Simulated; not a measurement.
## Geometry relaxation of Th$_{2}$CrN$_{3}$ (part 1 of 2)

System: Th$_{2}$CrN$_{3}$ (Immm, 6 atoms in the cell).
Method: DFT revPBE, scalar-relativistic, plane waves, PAW, spin-polarised.

The structure derives from a Materials Project entry. It belongs to a series of runs on one base structure; here: volume × 0.98. Figures and captions count atoms from 1; the log counts them from 0 in places.

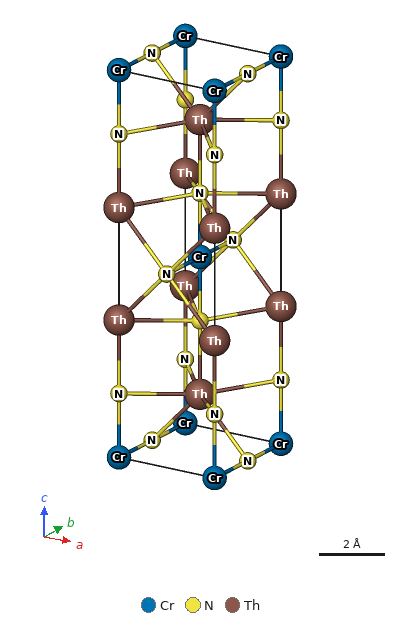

Figure 1. The input geometry (ball-and-stick view of the cell 2 times as large as that of the calculation, set on its symmetry axes, seen at an oblique angle).

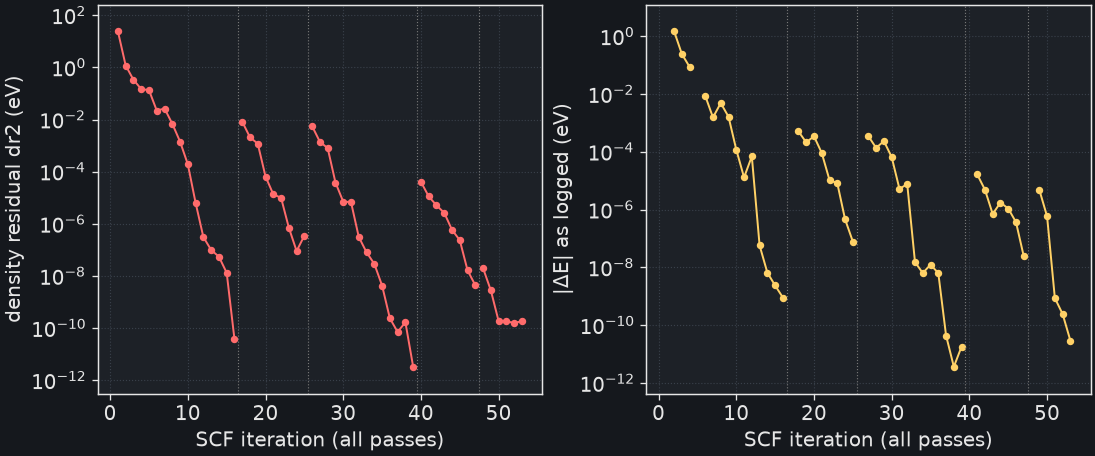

Figure 2. Convergence of the self-consistent field: density residual dr2 and size of the energy change against the SCF iteration. The dotted lines part the SCF passes of the relaxation: geometry steps, rejected trials and re-solves on a re-selected basis. The 5 passes take 6 to 16 iterations each, 53 in all.

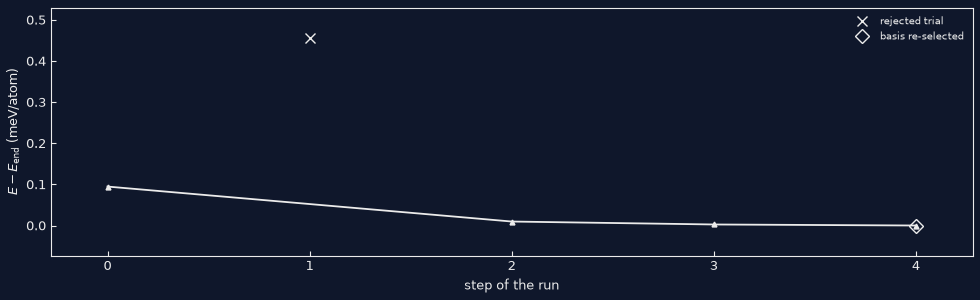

Figure 3. Progress of the relaxation, step by step (the first geometry is step 0 here and step 1 in the log). Over 3 geometry steps the energy falls by 0.1 meV per atom. The largest force component goes from 0.052 to 0.0042 eV/Å. The pressure goes from 3.74 to 3.67 GPa. The line search rejected the trial step at point 1 (counted from 0) and went back. The largest moves relative to the cell, 0.005 Å, are those of N2 and N3. By element the largest moves are N 0.005 Å, Th 0.001 Å. Cr stays in place. Among the contacts that change: N2–Th6 2.433 → 2.441 Å. The space group stays Immm (No. 71). A last SCF at the same geometry on a re-selected plane-wave basis shifts the energy by next to nothing (0.0 meV per atom). (Atoms are counted from 1 in the order of the input.)

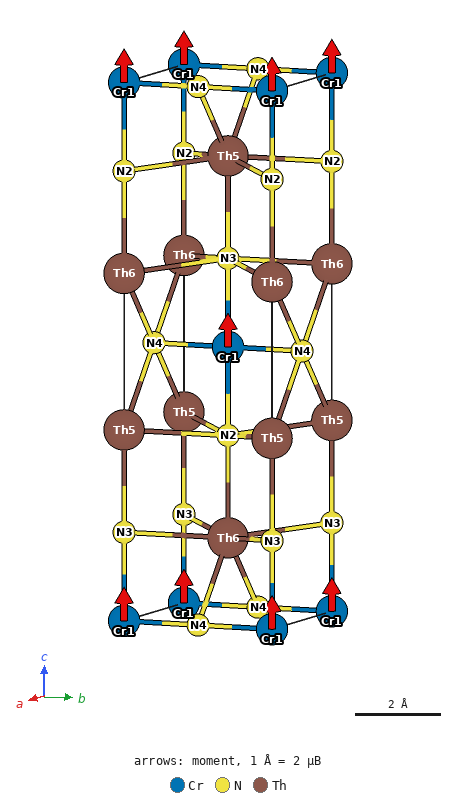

Figure 4. Magnetic moments of the sites as red arrows (ball-and-stick view of the cell 2 times as large as that of the calculation, set on its symmetry axes, seen slightly off an axis; atoms are numbered from 1 in the order of the input); small moments hardly show. The run is collinear, so the axis drawn is arbitrary. Site moments: Cr1 (1.64 μB). They are counted near the atoms and needn't add up to the moment of the cell.

The input that produced these results follows, with the program's output.

## Input
```yaml
crystal:
  lattice:
    - [-1.7760425972, 1.9072603181, 6.4067979222]
    - [1.7760425972, -1.9072603181, 6.4067979222]
    - [1.7760425972, 1.9072603181, -6.4067979222]
  atoms:
    - { symbol: Cr, position: [0.0, 0.0, 0.0], spin: 1.92 }
    - { symbol: "N", position: [0.8351479581, 0.8351479581, 0.0] }
    - { symbol: "N", position: [0.1648520419, 0.1648520419, 0.0] }
    - { symbol: "N", position: [0.5, 0.0, 0.5] }
    - { symbol: Th, position: [0.3546934194, 0.3546934194, 0.0] }
    - { symbol: Th, position: [0.6453065806, 0.6453065806, 0.0] }
basis:
  ecutwfc: 420
  ecutrho_ratio: 4
kpoints:
  mp_grid: { grid: [10, 10, 10] }
hamiltonian:
  xc: revpbe
scf:
  occupations: { method: gaussian, width: 0.05 }
output:
  forces: true
  stress: true
  eigenvalues: true
  populations: true
magnetization:
  spin_polarized: true
relax:
  f_tol: 0.01
  max_steps: 40
  cell: { stress_tol: 0.1, fix: [volume] }
```

Run as:
```bash
dft run input.yaml --threads 8 --pin off --max-ram 12288MiB --backend cpu --events-out ev --progress --plain --runs-dir out
```

## Output
```
basis.fft_grid_basis auto: the FFT boxes are laid along the combinations [[1, 0, 1], [0, 1, 1], [0, 0, 1]] of the cell's own vectors, 3.815, 3.552 and 6.917 Å long. The dense box has 27×24×48 points. Along the cell's own vectors, as sized, it would have 48×48×48, 3.56 times as many. Of the 8 symmetry operations that the crystal satisfies within crystal.symmetry.tolerance (time reversal apart; of a slab, those that keep its plane) the dense box along the cell's own vectors carries 8, and the one as laid loses 6 of those. basis.fft_grid_basis: typed keeps the cell's own vectors: state it where this run's energies or levels are differenced outside the engine with another run's, or held beside a run that keeps those vectors.
Th: projections on atomic orbitals take those of the free atom [Xe 4f14 5d10] 5f0 6s2 6p6 6d2 7s2, of charge +0.00 (hamiltonian.pseudopotentials.projection_atoms); the dataset's partial waves leave at most 9.8e-5 of an orbital's norm unspanned inside its sphere
Engine: dft, aarch64-unknown-linux-gnu
Pseudopotentials: kind: paw
Pseudopotential: Cr, paw, valence charge 14, recommended cutoff 420 eV (normal), Cr.paw
Pseudopotential: N, paw, valence charge 5, recommended cutoff 420 eV (normal), N.paw
Pseudopotential: Th, paw, valence charge 12, recommended cutoff 420 eV (normal), Th.paw
Functional definition: revPBE
  parameter kappa = 1.245
  parameter beta = 0.06672455060314922
  exchange = pbe_x(kappa = kappa, mu = beta*pi^2/3)
  correlation = pbe_c(beta = beta)
Crystal: 6 atoms, lattice volume = 86.809 Å³
Basis set: ecut = 420 eV, 1711 PW (Γ), FFT grids on a1+a3, a2+a3, a3, exchange–correlation on 54×48×96 points (8 copies of the dense FFT grid, shifted against one another)
Bands: 34, of which v1, the nominal top of the filled ones, is band 27 counted from 1 (26 counted from 0)
Symmetry: 8 space group operations
Space group: Immm (ITA 71), of the structure as read, at distance tolerance 4.4e-5 Å
Magnetic group: BNS 71.533 (UNI 631), of the structure as read, at distance tolerance 4.4e-5 Å
k-points: 171 of 1000
Non-local potential: Cr, projectors of the file, l = 0: 3, l = 1: 2, l = 2: 3, l = 3: 1
Non-local potential: N, projectors of the file, l = 0: 2, l = 1: 2, l = 2: 1
Non-local potential: Th, projectors of the file, l = 0: 3, l = 1: 2, l = 2: 2, l = 3: 3
PAW form: soft (Blöchl's): semilocal exchange-correlation on the pseudo side does not see the compensation charge
PAW frozen core: Cr, regenerated for the run's functional, and the local potential with it (the file was generated under x = pbe(κ = 0.804, μ = 0.2195149727645171), c = pbe(β = 0.06672455060314922))
PAW frozen core: N, regenerated for the run's functional, and the local potential with it (the file was generated under x = pbe(κ = 0.804, μ = 0.2195149727645171), c = pbe(β = 0.06672455060314922))
PAW frozen core: Th, regenerated for the run's functional, and the local potential with it (the file was generated under x = pbe(κ = 0.804, μ = 0.2195149727645171), c = pbe(β = 0.06672455060314922))
PAW one-centre angular grid: Cr, 590 points (default); XC on 64 Gauss nodes
PAW one-centre angular grid: N, 110 points (default); XC on 64 Gauss nodes
PAW one-centre angular grid: Th, 590 points (default); XC on 64 Gauss nodes
Initial density: superposition of atomic densities (chi_scale 0.1, normalization cell, long waves kept (reshape's long-wave potential 0.01 eV rms))
Starting moments: Σ|m| = 1.92 μB on 1 of 6 sites
Initial wavefunctions: pseudopotential atomic-orbital guess
Functional: x = revpbe(κ = 1.245, μ = 0.2195149727645171), c = pbe(β = 0.06672455060314922)
SCF iter   1: F=—  HF=-31035.910710 eV  |F-HF|=—  |Δ(HF+E_count)|=         —  Δρ=8.73e-2 (↑8.73e-2 ↓6.06e-2)  dr2=2.41e1  dr2_m=2.17e-1  M=1.690 μB ∫|m|=1.830 μB  β_m=0.30  ethr=3.10e-3  ⟨swp⟩=5.0  Hψ=42826  notcnv=0
Mixer restart at iter 1: flushing history
preconditioner: auto → Kerker (q_TF=auto, 2.513 Å⁻¹)  [metal: Δε(μ)=0.006 eV  Ē_g=12.059 eV  σ=0.050 eV  W_gap=0.07  n_scr=24 (ndim 8)  ℏωp=25.5 eV  f_vac=0.000  D(μ)=2.23/eV (n_scr^D=12)]
spin=Collinear: Kerker preconditioning applied to the charge; magnetization (m = ρ↑ − ρ↓) channel mixes plain (no charge-response kernel on spin).
SCF iter   2: F=—  HF=-31037.393216 eV  |F-HF|=—  |Δ(HF+E_count)|=    1.48e0  Δρ=1.99e-2 (↑1.99e-2 ↓1.96e-2)  dr2=1.18e0  dr2_m=5.01e-2  M=1.645 μB ∫|m|=1.816 μB  β_m=0.32  ethr=3.10e-3  ⟨swp⟩=5.5  Hψ=37272  notcnv=0  defer=816
SCF iter   3: F=—  HF=-31037.151343 eV  |F-HF|=—  |Δ(HF+E_count)|=   2.42e-1  Δρ=1.49e-2 (↑1.49e-2 ↓1.28e-2)  dr2=3.35e-1  dr2_m=3.21e-2  M=1.671 μB ∫|m|=1.839 μB  β_m=0.62  ethr=2.22e-3  ⟨swp⟩=3.5  Hψ=20514  notcnv=0  defer=761
SCF iter   4: F=—  HF=-31037.237615 eV  |F-HF|=—  |Δ(HF+E_count)|=   8.63e-2  Δρ=7.75e-3 (↑7.75e-3 ↓3.33e-3)  dr2=1.47e-1  dr2_m=6.16e-3  M=1.744 μB ∫|m|=1.911 μB  β_m=0.65  ethr=6.33e-4  ⟨swp⟩=3.8  Hψ=24115  notcnv=0  defer=789
SCF iter   5: F=—  HF=-31037.309852 eV  |F-HF|=—  |Δ(HF+E_count)|=         —  Δρ=1.53e-2 (↑1.53e-2 ↓6.73e-3)  dr2=1.34e-1  dr2_m=9.28e-2  M=2.044 μB ∫|m|=2.210 μB  β_m=0.65  ethr=2.77e-4  ⟨swp⟩=3.7  Hψ=17189  notcnv=0  defer=777
Mixer restart at iter 5: flushing history
SCF iter   6: F=—  HF=-31037.318581 eV  |F-HF|=—  |Δ(HF+E_count)|=   8.73e-3  Δρ=6.00e-3 (↑2.94e-3 ↓6.00e-3)  dr2=2.20e-2  dr2_m=1.21e-2  M=2.050 μB ∫|m|=2.248 μB  β_m=0.73  ethr=2.53e-4  ⟨swp⟩=4.8  Hψ=25935  notcnv=0  defer=796
SCF iter   7: F=—  HF=-31037.320128 eV  |F-HF|=—  |Δ(HF+E_count)|=   1.55e-3  Δρ=6.31e-3 (↑6.31e-3 ↓2.03e-3)  dr2=2.64e-2  dr2_m=1.30e-2  M=2.106 μB ∫|m|=2.323 μB  β_m=0.84  ethr=4.15e-5  ⟨swp⟩=3.7  Hψ=26560  notcnv=0  defer=787
SCF iter   8: F=—  HF=-31037.315261 eV  |F-HF|=—  |Δ(HF+E_count)|=   4.87e-3  Δρ=1.36e-3 (↑1.18e-3 ↓1.36e-3)  dr2=6.89e-3  dr2_m=3.36e-5  M=2.124 μB ∫|m|=2.371 μB  β_m=0.92  ethr=4.15e-5  ⟨swp⟩=3.6  Hψ=23791  notcnv=0  defer=790
SCF iter   9: F=—  HF=-31037.316898 eV  |F-HF|=—  |Δ(HF+E_count)|=   1.64e-3  Δρ=6.01e-4 (↑6.01e-4 ↓3.67e-4)  dr2=1.42e-3  dr2_m=1.63e-5  M=2.131 μB ∫|m|=2.381 μB  β_m=0.92  ethr=1.30e-5  ⟨swp⟩=2.3  Hψ=16676  notcnv=0  defer=781
SCF iter  10: F=—  HF=-31037.316779 eV  |F-HF|=—  |Δ(HF+E_count)|=   1.19e-4  Δρ=3.50e-4 (↑3.50e-4 ↓2.09e-4)  dr2=1.91e-4  dr2_m=2.12e-5  M=2.136 μB ∫|m|=2.385 μB  β_m=0.80  ethr=2.69e-6  ⟨swp⟩=2.1  Hψ=15812  notcnv=0  defer=782
SCF iter  11: F=—  HF=-31037.316792 eV  |F-HF|=—  |Δ(HF+E_count)|=   1.30e-5  Δρ=7.08e-5 (↑7.08e-5 ↓5.30e-5)  dr2=6.35e-6  dr2_m=1.62e-6  M=2.134 μB ∫|m|=2.384 μB  β_m=0.90  ethr=3.61e-7  ⟨swp⟩=2.0  Hψ=16601  notcnv=0  defer=782
SCF iter  12: F=—  HF=-31037.316723 eV  |F-HF|=—  |Δ(HF+E_count)|=   6.95e-5  Δρ=1.21e-5 (↑7.41e-6 ↓1.21e-5)  dr2=3.09e-7  dr2_m=1.74e-8  M=2.134 μB ∫|m|=2.385 μB  β_m=0.95  ethr=1.20e-8  ⟨swp⟩=2.1  Hψ=20700  notcnv=0  defer=782
SCF iter  13: F=—  HF=-31037.316723 eV  |F-HF|=—  |Δ(HF+E_count)|=   5.75e-8  Δρ=6.42e-6 (↑6.42e-6 ↓4.69e-6)  dr2=9.92e-8  dr2_m=3.23e-9  M=2.134 μB ∫|m|=2.385 μB  β_m=0.82  ethr=5.84e-10  ⟨swp⟩=2.0  Hψ=16466  notcnv=0  defer=782
iter 14 did not close the SCF: its close was put off until two iterations running show no level that it waits for move by more than its bar (scf_convergence_deferred on its scf_iter line)
SCF iter  14: F=-31037.316723 eV  HF=-31037.316723 eV  |F-HF|=4.87e-8  |Δ(HF+E_count)|=   6.56e-9  Δρ=3.74e-6 (↑3.74e-6 ↓2.47e-6)  dr2=5.47e-8  dr2_m=5.74e-10  M=2.134 μB ∫|m|=2.385 μB  β_m=0.87  ethr=1.87e-10  ⟨swp⟩=13.2  Hψ=62225  notcnv=0
iter 15 did not close the SCF: its close was put off until two iterations running show no level that it waits for move by more than its bar (scf_convergence_deferred on its scf_iter line)
SCF iter  15: F=-31037.316723 eV  HF=-31037.316723 eV  |F-HF|=1.23e-8  |Δ(HF+E_count)|=   2.36e-9  Δρ=1.86e-6 (↑1.86e-6 ↓1.23e-6)  dr2=1.32e-8  dr2_m=1.16e-10  M=2.134 μB ∫|m|=2.385 μB  β_m=0.91  ethr=1.03e-10  ⟨swp⟩=2.0  Hψ=28161  notcnv=0
SCF iter  16: F=-31037.316723 eV  HF=-31037.316723 eV  |F-HF|=3.64e-11  |Δ(HF+E_count)|=  9.02e-10  Δρ=2.17e-7 (↑2.17e-7 ↓1.59e-7)  dr2=3.78e-11  dr2_m=1.90e-11  M=2.134 μB ∫|m|=2.385 μB  ethr=2.50e-11  ⟨swp⟩=1.8  Hψ=27330  notcnv=0
SCF 1 converged in 16 iterations: F = -31037.316723 eV  dr2 = 3.78e-11
  greatest PAW one-centre occupation: 1.000 electrons in one spin orbital (limit 2), on the Cr atom at site 0 (counted from 0), in its partial waves of l = 0
relax step   1: F+E_penalty+E_count = -31037.31672272 eV  Δ(F+E_penalty+E_count) = +0.000e0 eV  max|allowed force component| = 5.227e-2 eV/Å  Δτ_max = 0.0000 Å  P = +3.736 GPa  Ω = 86.809 Å³  fix = [volume]  reactions: volume +3.736 GPa  (16 SCF iters, dr2 threshold 1.00e-7 eV, accepted)
Basis set: ecut = 420 eV, 1707 PW (Γ), FFT grids on a1+a3, a2+a3, a3, exchange–correlation on 54×48×96 points (8 copies of the dense FFT grid, shifted against one another)
Initial density: handed on by an earlier stage of this run
Starting moments: Σ|m| = 1.92 μB on 1 of 6 sites; this step starts from the density that it was given
Initial wavefunctions: those handed on with the density
iter 1 solved again at ethr=1.63e-5 eV; its pass at ethr=3.10e-3 eV (dr2=8.65e-3 eV) is discarded
SCF iter   1: F=—  HF=-31037.315507 eV  |F-HF|=—  |Δ(HF+E_count)|=         —  Δρ=1.05e-3 (↑1.02e-3 ↓1.05e-3)  dr2=8.28e-3  dr2_m=7.24e-5  M=2.125 μB ∫|m|=2.382 μB  β_m=0.65  ethr=1.63e-5  ⟨swp⟩=2.0  Hψ=63224  notcnv=0
preconditioner: auto → Kerker (q_TF=auto, 2.513 Å⁻¹)  [metal: Δε(μ)=0.003 eV  Ē_g=10.747 eV  σ=0.050 eV  W_gap=0.03  n_scr=24 (ndim 8)  ℏωp=25.5 eV  f_vac=0.000  D(μ)=1.85/eV (n_scr^D=12)]
spin=Collinear: Kerker preconditioning applied to the charge; magnetization (m = ρ↑ − ρ↓) channel mixes plain (no charge-response kernel on spin).
SCF iter   2: F=—  HF=-31037.314997 eV  |F-HF|=—  |Δ(HF+E_count)|=   5.10e-4  Δρ=5.74e-4 (↑4.89e-4 ↓5.74e-4)  dr2=2.08e-3  dr2_m=5.26e-5  M=2.131 μB ∫|m|=2.386 μB  β_m=0.54  ethr=1.56e-5  ⟨swp⟩=2.0  Hψ=15143  notcnv=0
SCF iter   3: F=—  HF=-31037.314785 eV  |F-HF|=—  |Δ(HF+E_count)|=   2.12e-4  Δρ=2.78e-4 (↑2.24e-4 ↓2.78e-4)  dr2=1.18e-3  dr2_m=5.17e-6  M=2.129 μB ∫|m|=2.385 μB  β_m=0.67  ethr=3.92e-6  ⟨swp⟩=1.4  Hψ=12415  notcnv=0
SCF iter   4: F=—  HF=-31037.314440 eV  |F-HF|=—  |Δ(HF+E_count)|=   3.45e-4  Δρ=1.46e-4 (↑1.42e-4 ↓1.46e-4)  dr2=6.49e-5  dr2_m=1.93e-6  M=2.129 μB ∫|m|=2.385 μB  β_m=0.83  ethr=2.22e-6  ⟨swp⟩=2.0  Hψ=16468  notcnv=0
SCF iter   5: F=—  HF=-31037.314531 eV  |F-HF|=—  |Δ(HF+E_count)|=   9.14e-5  Δρ=6.72e-5 (↑6.72e-5 ↓6.68e-5)  dr2=1.35e-5  dr2_m=1.32e-6  M=2.129 μB ∫|m|=2.384 μB  β_m=0.82  ethr=1.22e-7  ⟨swp⟩=2.0  Hψ=20415  notcnv=0
SCF iter   6: F=—  HF=-31037.314542 eV  |F-HF|=—  |Δ(HF+E_count)|=   1.05e-5  Δρ=4.89e-5 (↑3.84e-5 ↓4.89e-5)  dr2=9.94e-6  dr2_m=6.16e-8  M=2.129 μB ∫|m|=2.384 μB  β_m=0.91  ethr=2.55e-8  ⟨swp⟩=2.0  Hψ=18321  notcnv=0
SCF iter   7: F=—  HF=-31037.314550 eV  |F-HF|=—  |Δ(HF+E_count)|=   8.20e-6  Δρ=2.13e-5 (↑2.13e-5 ↓1.33e-5)  dr2=7.08e-7  dr2_m=3.33e-8  M=2.129 μB ∫|m|=2.384 μB  β_m=0.96  ethr=1.87e-8  ⟨swp⟩=2.2  Hψ=20866  notcnv=0
SCF iter   8: F=—  HF=-31037.314551 eV  |F-HF|=—  |Δ(HF+E_count)|=   4.64e-7  Δρ=5.69e-6 (↑5.69e-6 ↓3.49e-6)  dr2=9.00e-8  dr2_m=3.23e-9  M=2.129 μB ∫|m|=2.384 μB  β_m=0.98  ethr=1.34e-9  ⟨swp⟩=2.0  Hψ=20507  notcnv=0
SCF iter   9: F=-31037.314550 eV  HF=-31037.314551 eV  |F-HF|=3.40e-7  |Δ(HF+E_count)|=   7.85e-8  Δρ=1.03e-5 (↑1.03e-5 ↓5.11e-6)  dr2=3.52e-7  dr2_m=6.04e-9  M=2.129 μB ∫|m|=2.384 μB  ethr=1.70e-10  ⟨swp⟩=3.7  Hψ=39451  notcnv=0
SCF 2 converged in 9 iterations: F = -31037.314550 eV  dr2 = 3.52e-7
relax step   2: F+E_penalty+E_count = -31037.31455029 eV  Δ(F+E_penalty+E_count) = +2.172e-3 eV  max|allowed force component| = 1.945e-1 eV/Å  Δτ_max = 0.0098 Å  P = +3.572 GPa  Ω = 86.809 Å³  energy of the carried Pulay correction = -2.673e-17 eV  fix = [volume]  (9 SCF iters, dr2 threshold 3.74e-7 eV, rejected (line search))
iter 1 solved again at ethr=1.08e-5 eV; its pass at ethr=3.10e-3 eV (dr2=5.72e-3 eV) is discarded
```

The revPBE fixed-volume relaxation behind this (6 atoms in its input) took 71 s (wall time) on 8 threads of Arm Neoverse V1, with a peak memory of 1.1 GiB. The host was shared with other jobs. The program was a development build.
